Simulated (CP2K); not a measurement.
# C3H3N (acrylonitrile): revPBE-D3(BJ)/TZV2P-MOLOPT-PBE-GTH (core potential)

Aim: the energy change on altering one bond length of C3H3N (acrylonitrile) at revPBE-D3(BJ)/TZV2P-MOLOPT-PBE-GTH (core potential), from 2 runs. 

The results are computed with CP2K 2026.2.

1 further run of the same task is left out (it didn't finish).

**The experiment to reproduce.**

NIST CCCBDB quotes, for the gas: dipole moment 3.87 D.

How close the calculation comes is told below.

## (1) Starting point

C3H3N: 7 atoms, total charge 0, spin state singlet. As SMILES, `C=CC#N`. The coordinates come from a PBE0-D4/def2-TZVP relaxation.

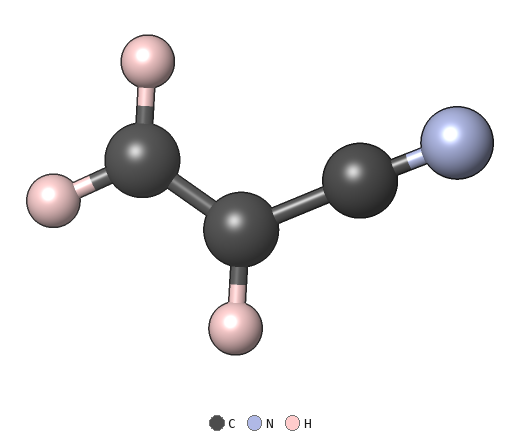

The structure, seen from a chosen angle (carbon dark grey, nitrogen light blue, hydrogen pink).

## (2) A single-point energy at revPBE-D3(BJ)/TZV2P-MOLOPT-PBE-GTH (core potential)

molecule.xyz reads:

```xyz
7

C     -0.540840     0.829550    -0.350560
C      0.371580     0.105220     0.289410
C      0.413320    -1.315880     0.218830
N      0.465120    -2.465750     0.175380
H     -1.304630     0.366690    -0.963300
H     -0.540500     1.909410    -0.272510
H      1.135950     0.570750     0.902750
```

mol.inp reads:

```
&GLOBAL
  PROJECT_NAME mol
  RUN_TYPE ENERGY
  PRINT_LEVEL MEDIUM
&END GLOBAL
&FORCE_EVAL
  METHOD QS
  &DFT
    BASIS_SET_FILE_NAME BASIS_MOLOPT_UZH
    POTENTIAL_FILE_NAME POTENTIAL_UZH
    &QS
      METHOD GPW
      EPS_DEFAULT 1.0E-10
    &END QS
    ! real-space grids
    &MGRID
      CUTOFF 400
      REL_CUTOFF 50
      NGRIDS 4
    &END MGRID
    &POISSON
      PERIODIC NONE
      POISSON_SOLVER MULTIPOLE
    &END POISSON
    &SCF
      SCF_GUESS ATOMIC
      EPS_SCF 1.0E-06
      MAX_SCF 100
      ADDED_MOS 3
      &DIAGONALIZATION
        ALGORITHM STANDARD
      &END DIAGONALIZATION
      &MIXING
        METHOD PULAY_MIXING
        ALPHA 0.4
        NBUFFER 4
      &END MIXING
    &END SCF
    &XC
      &XC_FUNCTIONAL
        &PBE
          PARAMETRIZATION REVPBE
        &END PBE
      &END XC_FUNCTIONAL
      &VDW_POTENTIAL
        POTENTIAL_TYPE PAIR_POTENTIAL
        &PAIR_POTENTIAL
          TYPE DFTD3(BJ)
          PARAMETER_FILE_NAME dftd3.dat
          REFERENCE_FUNCTIONAL revPBE
          R_CUTOFF 15
        &END PAIR_POTENTIAL
      &END VDW_POTENTIAL
    &END XC
    ! extra output
    &PRINT
      &MOMENTS
        PERIODIC F
        REFERENCE COM
        MAX_MOMENT 1
      &END MOMENTS
      &MO ON
        ENERGIES T
        OCCUPATION_NUMBERS T
        NDIGITS 6
        &EACH
          QS_SCF 0
        &END EACH
        ADD_LAST NUMERIC
      &END MO
      &HIRSHFELD OFF
      &END HIRSHFELD
    &END PRINT
  &END DFT
  ! structure
  &SUBSYS
    &CELL
      ABC 9.4 11.4 8.9
      PERIODIC NONE
    &END CELL
    &TOPOLOGY
      COORD_FILE_NAME molecule.xyz
      COORD_FILE_FORMAT XYZ
      &CENTER_COORDINATES
      &END CENTER_COORDINATES
    &END TOPOLOGY
    &KIND C
      BASIS_SET TZV2P-MOLOPT-PBE-GTH-q4
      POTENTIAL GTH-PBE-q4
    &END KIND
    &KIND N
      BASIS_SET TZV2P-MOLOPT-PBE-GTH-q5
      POTENTIAL GTH-PBE-q5
    &END KIND
    &KIND H
      BASIS_SET TZV2P-MOLOPT-PBE-GTH-q1
      POTENTIAL GTH-PBE-q1
    &END KIND
  &END SUBSYS
&END FORCE_EVAL
```

Launch:

```bash
OMP_NUM_THREADS=1 cp2k.psmp -i mol.inp -o mol.out
```

Log:

```text
CP2K| version string:                                       CP2K version 2026.2
[...]
 GLOBAL| Method name                                                        CP2K
[...]
 GLOBAL| Run type                                                         ENERGY
[...]
 DFT| Spin restricted Kohn-Sham (RKS) calculation                            RKS
 DFT| Multiplicity                                                             1
[...]
 DFT| Charge                                                                   0
[...]
 FUNCTIONAL| PBE:
[...]
 QS| Method:                                                                 GPW
[...]
 QS| Density cutoff [a.u.]:                                                200.0
[...]
 QS| Relative density cutoff [a.u.]:                                        25.0
[...]
                             - Atoms:                                          7
[...]
                             - Spherical basis functions:                    158
[...]
 Number of electrons:                                                         20
[...]
     1 NoMix/Diag. 0.40E+00    1.2     0.81539870       -28.2363052707 -2.82E+01
[...]
    29 Pulay/Diag. 0.40E+00    1.3     0.00000080       -28.7961701697  6.09E-07
  *** SCF run converged in    29 steps ***
[...]
  Overlap energy of the core charge distribution:               0.00000992286661
  Self energy of the core charge distribution:                -69.06157102272171
  Core Hamiltonian energy:                                     21.15816242754977
  Hartree energy:                                              27.88037507754172
  Exchange-correlation energy:                                 -8.76185119532893
  Dispersion energy:                                           -0.01129537964688
  Total energy:                                               -28.79617016973942
[...]
                     Mulliken Population Analysis
 #  Atom  Element  Kind  Atomic population                           Net charge
       1     C        1          3.937107                              0.062893
       2     C        1          3.822423                              0.177577
       3     C        1          3.620635                              0.379365
       4     N        2          5.581429                             -0.581429
       5     H        3          0.999261                              0.000739
       6     H        3          1.011324                             -0.011324
       7     H        3          1.027820                             -0.027820
 # Total charge                             20.000000                  0.000000
[...]
  Dipole moment [Debye]
    X= -0.4451892E+00 Y=  0.3871188E+01 Z= -0.5800271E-01  Total=      3.8971344
 ENERGY| Total FORCE_EVAL ( QS ) energy [hartree]            -28.796170169739419
[...]
```

Wall time 38 s (1 thread of Arm Neoverse V1, shared host); peak memory 1.1 GiB.

## (3) The distorted shape at the same level

molecule.inp reads:

```
&FORCE_EVAL
  METHOD QS
  &DFT
    BASIS_SET_FILE_NAME BASIS_MOLOPT_UZH
    POTENTIAL_FILE_NAME POTENTIAL_UZH
    CHARGE 0
    MULTIPLICITY 1
    &QS
      METHOD GPW
      EPS_DEFAULT 1.0E-10
    &END QS
    &MGRID
      CUTOFF 400
      REL_CUTOFF 50
      NGRIDS 4
    &END MGRID
    &POISSON
      PERIODIC NONE
      POISSON_SOLVER MULTIPOLE
    &END POISSON
    &SCF
      SCF_GUESS ATOMIC
      EPS_SCF 1.0E-06
      MAX_SCF 40
      &OT ON
        MINIMIZER CG
        PRECONDITIONER FULL_ALL
      &END OT
      &OUTER_SCF
        EPS_SCF 1.0E-06
        MAX_SCF 5
      &END OUTER_SCF
    &END SCF
    &XC
      &XC_FUNCTIONAL
        &PBE
          PARAMETRIZATION REVPBE
        &END PBE
      &END XC_FUNCTIONAL
      &VDW_POTENTIAL
        POTENTIAL_TYPE PAIR_POTENTIAL
        &PAIR_POTENTIAL
          TYPE DFTD3(BJ)
          PARAMETER_FILE_NAME dftd3.dat
          REFERENCE_FUNCTIONAL revPBE
          R_CUTOFF 15
        &END PAIR_POTENTIAL
      &END VDW_POTENTIAL
    &END XC
    &PRINT
      &MOMENTS
        PERIODIC F
        REFERENCE COM
        MAX_MOMENT 1
      &END MOMENTS
      &MO_CUBES
        NLUMO 1
        NHOMO -1
        WRITE_CUBE F
      &END MO_CUBES
      &HIRSHFELD OFF
      &END HIRSHFELD
    &END PRINT
  &END DFT
  &SUBSYS
    &CELL
      ABC [angstrom] 9.7 11.6 9.1
      PERIODIC NONE
    &END CELL
    &COORD
      C     -0.814541     1.046829    -0.542533
      C      0.371580     0.105220     0.289410
      C      0.413320    -1.315880     0.218830
      N      0.465120    -2.465750     0.175380
      H     -1.578331     0.583969    -1.155273
      H     -0.814201     2.126689    -0.464483
      H      1.135950     0.570750     0.902750
    &END COORD
    &TOPOLOGY
      &CENTER_COORDINATES
      &END CENTER_COORDINATES
    &END TOPOLOGY
    &KIND C
      BASIS_SET TZV2P-MOLOPT-PBE-GTH-q4
      POTENTIAL GTH-PBE-q4
    &END KIND
    &KIND N
      BASIS_SET TZV2P-MOLOPT-PBE-GTH-q5
      POTENTIAL GTH-PBE-q5
    &END KIND
    &KIND H
      BASIS_SET TZV2P-MOLOPT-PBE-GTH-q1
      POTENTIAL GTH-PBE-q1
    &END KIND
  &END SUBSYS
&END FORCE_EVAL

&GLOBAL
  PROJECT_NAME molecule
  RUN_TYPE ENERGY
  PRINT_LEVEL MEDIUM
&END GLOBAL
```

Launch:

```bash
OMP_NUM_THREADS=1 cp2k.psmp -i molecule.inp > molecule.out 2>&1
```

Log:

```text
CP2K| version string:                                       CP2K version 2026.2
[...]
 GLOBAL| Method name                                                        CP2K
[...]
 GLOBAL| Run type                                                         ENERGY
[...]
 DFT| Spin restricted Kohn-Sham (RKS) calculation                            RKS
 DFT| Multiplicity                                                             1
[...]
 DFT| Charge                                                                   0
[...]
 FUNCTIONAL| PBE:
[...]
 QS| Method:                                                                 GPW
[...]
 QS| Density cutoff [a.u.]:                                                200.0
[...]
 QS| Relative density cutoff [a.u.]:                                        25.0
[...]
                             - Atoms:                                          7
[...]
                             - Spherical basis functions:                    158
[...]
 Number of electrons:                                                         20
[...]
     1 OT CG       0.15E+00    1.2     0.15369025       -26.8816226920 -2.69E+01
[...]
    25 OT CG       0.67E-01    1.3     0.00000097       -28.7166055512 -1.89E-10
  *** SCF run converged in    25 steps ***
[...]
  Overlap energy of the core charge distribution:               0.00000893351061
  Self energy of the core charge distribution:                -69.06157102272171
  Core Hamiltonian energy:                                     20.61923488259180
  Hartree energy:                                              28.32132480247715
  Exchange-correlation energy:                                 -8.58513881503495
  Dispersion energy:                                           -0.01046433202789
  Total energy:                                               -28.71660555120500
[...]
                     Mulliken Population Analysis
 #  Atom  Element  Kind  Atomic population                           Net charge
       1     C        1          4.005902                             -0.005902
       2     C        1          3.918046                              0.081954
       3     C        1          3.651570                              0.348430
       4     N        2          5.558452                             -0.558452
       5     H        3          0.947330                              0.052670
       6     H        3          0.950634                              0.049366
       7     H        3          0.968067                              0.031933
 # Total charge                             20.000000                  0.000000
[...]
  Dipole moment [Debye]
    X= -0.6265780E+00 Y=  0.3878811E+01 Z= -0.1956039E+00  Total=      3.9339593
[...]
 WARNING : did not converge in ot_eigensolver
 number of iterations          299  exceeded maximum
 current gradient / target gradient   5.5295520043334782E-005  /    1.0000000000000001E-005
[...]
 HOMO - LUMO gap [eV] :    2.488566
 ENERGY| Total FORCE_EVAL ( QS ) energy [hartree]            -28.716605551204999
[...]
```

Wall time 55 s (1 thread of Arm Neoverse V1, shared host); peak memory 0.85 GiB.

## (4) Outcome

At revPBE-D3(BJ)/TZV2P-MOLOPT-PBE-GTH (core potential):

```
                                                         quantity          value
                                        first shape: total energy   -28.79617 Eh
                                       first shape: dipole moment         3.90 D
                                         first shape: HOMO energy       -7.26 eV
                                         first shape: LUMO energy       -2.56 eV
                                       first shape: HOMO–LUMO gap        4.70 eV
                                   first shape: dispersion energy  -29.66 kJ/mol
                                    distorted shape: total energy   -28.71661 Eh
                                   distorted shape: dipole moment         3.93 D
                                     distorted shape: HOMO energy       -6.42 eV
                                     distorted shape: LUMO energy       -3.93 eV
                                   distorted shape: HOMO–LUMO gap        2.49 eV
                               distorted shape: dispersion energy  -27.47 kJ/mol
energy change with the C1–C2 bond stretched from 1.329 to 1.728 Å       2.165 eV
```

What this shows: With the C1–C2 bond stretched from 1.329 to 1.728 Å the energy rises by 2.17 eV (209 kJ/mol). The first shape isn't relaxed at this level, so the change isn't measured from a minimum. Experiment gives 3.87 D for the dipole moment (NIST CCCBDB), so the computed value is 0.03 D (0.7 %) too high.
